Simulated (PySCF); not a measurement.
# Excited-state calculation, with input and output: CH3Cl2Ga

System: CH3Cl2Ga, SMILES [CH3][Ga]([Cl])[Cl].
Method: TDDFT (BP86)/ANO-RCC-VDZ, RKS, sfX2C (PySCF 2.14.0).

The geometry comes from this level: GFN2-xTB.

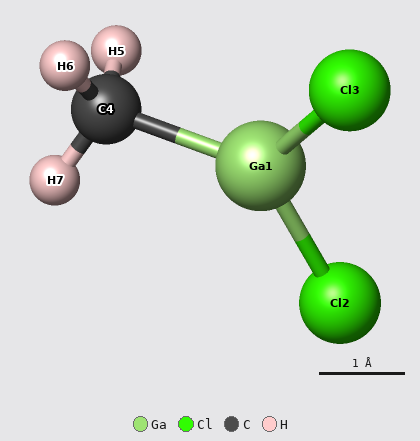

Fig. 1: The structure as given in the input (ball-and-stick view, seen at a tilt; atoms are numbered from 1 in the order of the input). Sticks mark near contacts.

Input (input.py):
```python
from pyscf import gto, dft, tdscf

mol = gto.M(
    atom='''
Ga       0.499650       0.872770       0.000460
Cl       2.597470       0.944720       0.027820
Cl      -0.487600       2.724570      -0.041850
C       -0.516580      -0.895740       0.007970
H       -0.603710      -1.270970      -1.014280
H       -1.516760      -0.745380       0.416150
H        0.027530      -1.629970       0.603740
''',
    max_memory=1860,
    charge=0,
    basis='ano-rcc-vdz',
    spin=0,
    verbose=4,
)

ks = dft.RKS(mol)
ks.xc = 'bp86'
ks = ks.x2c()
ks.grids.level = 4
ks.conv_tol = 1e-10
ks.kernel()
if not ks.converged:
    ks = ks.newton().run(ks.mo_coeff, ks.mo_occ)

etot = ks.e_tot
print('E(%s) = %.9f' % ('BP86', etot))

td = ks.TDDFT()
td.nstates = 3
td.kernel()
td.analyze()
roots = td.e * 27.211386
osc = td.oscillator_strength()
print('state   eV      nm      f')
for i, (w, f) in enumerate(zip(roots, osc), 1):
    print('%3d %9.4f %8.1f %9.5f' % (i, w, 1239.842 / w, f))
```

Run on 1 thread of Arm Neoverse V1, 24 GiB of memory available, shared host.

Command:
```bash
OMP_NUM_THREADS=1 python input.py
```

What the program printed:
```
PySCF version 2.14.0

[INPUT] num. atoms = 7
[INPUT] num. electrons = 74
[INPUT] charge = 0
[INPUT] spin (= nelec alpha-beta = 2S) = 0
[INPUT] symmetry False subgroup None
[INPUT] Mole.unit = angstrom
[INPUT] Symbol           X                Y                Z      unit          X                Y                Z       unit  Magmom
[INPUT]  1 Ga     0.499650000000   0.872770000000   0.000460000000 AA    0.944201658139   1.649296269737   0.000869274017 Bohr   0.0
[INPUT]  2 Cl     2.597470000000   0.944720000000   0.027820000000 AA    4.908506916774   1.785262064399   0.052572180785 Bohr   0.0
[INPUT]  3 Cl    -0.487600000000   2.724570000000  -0.041850000000 AA   -0.921430458338   5.148691107206  -0.079085038313 Bohr   0.0
[INPUT]  4 C     -0.516580000000  -0.895740000000   0.007970000000 AA   -0.976194721428  -1.692703278818   0.015061117213 Bohr   0.0
[INPUT]  5 H     -0.603710000000  -1.270970000000  -1.014280000000 AA   -1.140846558661  -2.401785212538  -1.916711413624 Bohr   0.0
[INPUT]  6 H     -1.516760000000  -0.745380000000   0.416150000000 AA   -2.866260996695  -1.408564058728   0.786409526738 Bohr   0.0
[INPUT]  7 H      0.027530000000  -1.629970000000   0.603740000000 AA    0.052024160209  -3.080196891257   1.140903250445 Bohr   0.0

nuclear repulsion = 428.520811789533
number of shells = 12
number of NR pGTOs = 297
number of NR cGTOs = 63
basis = ano-rcc-vdz
ecp = {}

******** <class 'pyscf.x2c.sfx2c1e.sfX2C1eRKS'> ********
method = sfX2C1eRKS
initial guess = minao
damping factor = 0
level_shift factor = 0
DIIS = <class 'pyscf.scf.diis.CDIIS'>
diis_start_cycle = 1
diis_space = 8
diis_damp = 0
SCF conv_tol = 1e-10
SCF conv_tol_grad = None
SCF max_cycles = 50
direct_scf = True
direct_scf_tol = 1e-13
XC library pyscf.dft.libxc version 7.0.0
    S. Lehtola, C. Steigemann, M. J.T. Oliveira, and M. A.L. Marques.,  SoftwareX 7, 1–5 (2018)
XC functionals = bp86
    A. D. Becke.,  Phys. Rev. A 38, 3098 (1988)
    J. P. Perdew.,  Phys. Rev. B 33, 8822 (1986)
radial grids:
    Treutler-Ahlrichs [JCP 102, 346 (1995); DOI:10.1063/1.469408] (M4) radial grids

becke partition: Becke, JCP 88, 2547 (1988); DOI:10.1063/1.454033
pruning grids: <function nwchem_prune>
grids dens level: 4
symmetrized grids: False
atomic radii adjust function: <function treutler_atomic_radii_adjust>
small_rho_cutoff = 0

******** <class 'pyscf.x2c.sfx2c1e.SpinFreeX2CHelper'> ********
approx = 1e
xuncontract = 1
Set gradient conv threshold to 1e-05
Initial guess from minao.
tot grids = 163496
init E= -2907.78141604091
  HOMO = -0.326131185724108  LUMO = -0.0860265910660232  gap/eV = 6.53358
cycle= 1 E= -2907.44299283367  delta_E= 0.338  |g|= 0.553  |ddm|= 3.27
  HOMO = -0.231346299188262  LUMO = -0.106419364705461  gap/eV = 3.39944
cycle= 2 E= -2907.27984176653  delta_E= 0.163  |g|= 0.898  |ddm|= 2.16
  HOMO = -0.279835671160691  LUMO = -0.0826966313067552  gap/eV = 5.36443
cycle= 3 E= -2907.54728476218  delta_E= -0.267  |g|= 0.0235  |ddm|= 1.36
  HOMO = -0.282203002248325  LUMO = -0.0877324956632681  gap/eV = 5.29181
cycle= 4 E= -2907.54713590627  delta_E= 0.000149  |g|= 0.0321  |ddm|= 0.0943
  HOMO = -0.282036526110909  LUMO = -0.0870829650200553  gap/eV = 5.30496
cycle= 5 E= -2907.54747319858  delta_E= -0.000337  |g|= 0.00335  |ddm|= 0.056
  HOMO = -0.281630204112929  LUMO = -0.0864612384543533  gap/eV = 5.31082
cycle= 6 E= -2907.54747794057  delta_E= -4.74e-06  |g|= 0.00068  |ddm|= 0.00783
  HOMO = -0.28171387405941  LUMO = -0.0865142543774278  gap/eV = 5.31165
cycle= 7 E= -2907.54747805889  delta_E= -1.18e-07  |g|= 6.48e-05  |ddm|= 0.00109
  HOMO = -0.28171884827074  LUMO = -0.0865167677001826  gap/eV = 5.31172
cycle= 8 E= -2907.5474780599  delta_E= -1.01e-09  |g|= 2.42e-05  |ddm|= 0.00014
  HOMO = -0.281718979135134  LUMO = -0.0865170317330046  gap/eV = 5.31172
cycle= 9 E= -2907.5474780601  delta_E= -2.04e-10  |g|= 6.06e-06  |ddm|= 5.05e-05
  HOMO = -0.281719104903996  LUMO = -0.0865172529502267  gap/eV = 5.31171
cycle= 10 E= -2907.54747806011  delta_E= -1.14e-11  |g|= 7.36e-07  |ddm|= 1.24e-05
  HOMO = -0.281719003339928  LUMO = -0.0865171431674348  gap/eV = 5.31171
```

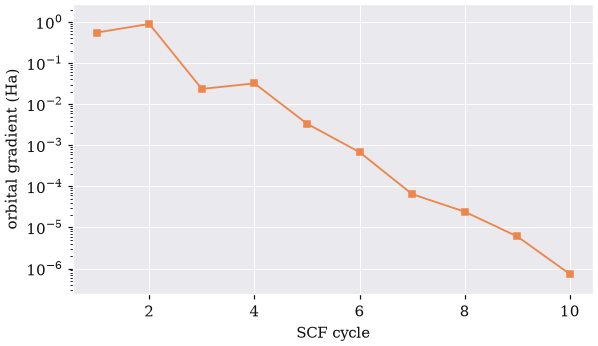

Fig. 2: Convergence of the self-consistent field: orbital gradient against the SCF cycle. The residual falls almost steadily, with no more than small rises.

```
Extra cycle  E= -2907.54747806011  delta_E= 4.55e-13  |g|= 7.06e-07  |ddm|= 3.56e-06
converged SCF energy = -2907.54747806011
E(BP86) = -2907.547478060

******** <class 'pyscf.tdscf.rks.CasidaTDDFT'> for <class 'pyscf.x2c.sfx2c1e.sfX2C1eRKS'> ********
nstates = 3 singlet
deg_eia_thresh = 1.000e-03
wfnsym = None
conv_tol = 1e-05
eigh lindep = 1e-12
eigh level_shift = 0
eigh max_cycle = 100

Excitation energies (eV)
[5.41830519 5.58126928 5.84843151]

** Singlet excitation energies and oscillator strengths **
      37 -> 38       -0.70424
      36 -> 38       -0.70612
      35 -> 38       -0.28660
      36 -> 39       -0.64561

** Transition electric dipole moments (AU) **
state          X           Y           Z        Dip. S.      Osc.
  1        -0.0048     -0.0137     -0.1325      0.0178      0.0024
  2        -0.0079      0.0045     -0.0005      0.0001      0.0000
  3        -0.1705      0.1078     -0.0041      0.0407      0.0058

** Transition velocity dipole moments (imaginary part, AU) **
state          X           Y           Z        Dip. S.      Osc.
  1        -0.0012     -0.0040     -0.0457      0.0021      0.0070
  2        -0.0019      0.0011     -0.0005      0.0000      0.0000
  3        -0.0425      0.0266     -0.0010      0.0025      0.0078

** Transition magnetic dipole moments (imaginary part, AU) **
state          X           Y           Z
  1        -0.8827      0.5055     -0.0202
  2         0.1898      0.3496      0.0171
  3        -0.0092     -0.0140      0.0540
state   eV      nm      f
  1    5.4183    228.8   0.00236
  2    5.5813    222.1   0.00001
  3    5.8484    212.0   0.00583
```

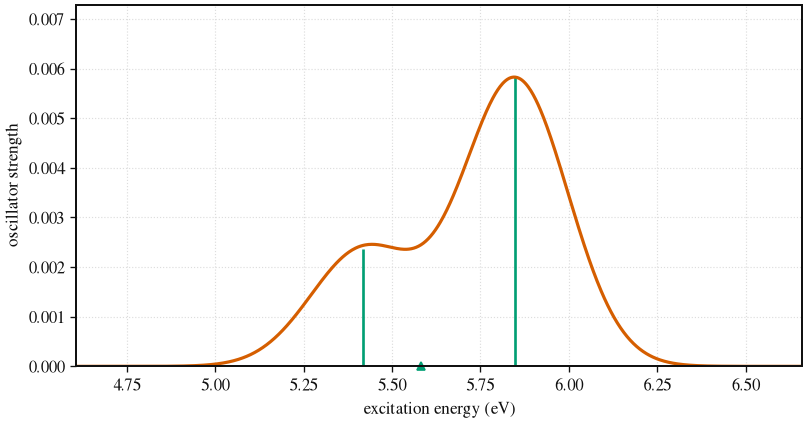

Fig. 3: Computed excitations as sticks (degenerate states added up, dark ones marked on the axis), with a Gaussian envelope of 0.35 eV full width at half maximum, scaled to the tallest. Of the 3 states the lowest lies at 5.42 eV (f = 0.002); the strongest line is at 5.85 eV, or 212 nm (f = 0.006).

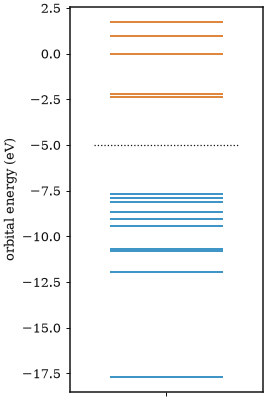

Fig. 4: Orbital energies near the frontier; the dotted line parts filled from empty levels, and levels within 0.02 eV of each other stand side by side. Highest filled −7.67 eV, lowest empty −2.35 eV, 5.32 eV apart.

Summary:

```tsv
quantity	value
outcome	converged
total energy	−2907.547478 hartree
basis functions	63
HOMO	−7.67 eV
LUMO	−2.35 eV
dipole moment	3.15 D
lowest excitation	5.42 eV
wall time	59 s
peak memory	0.49 GiB
```
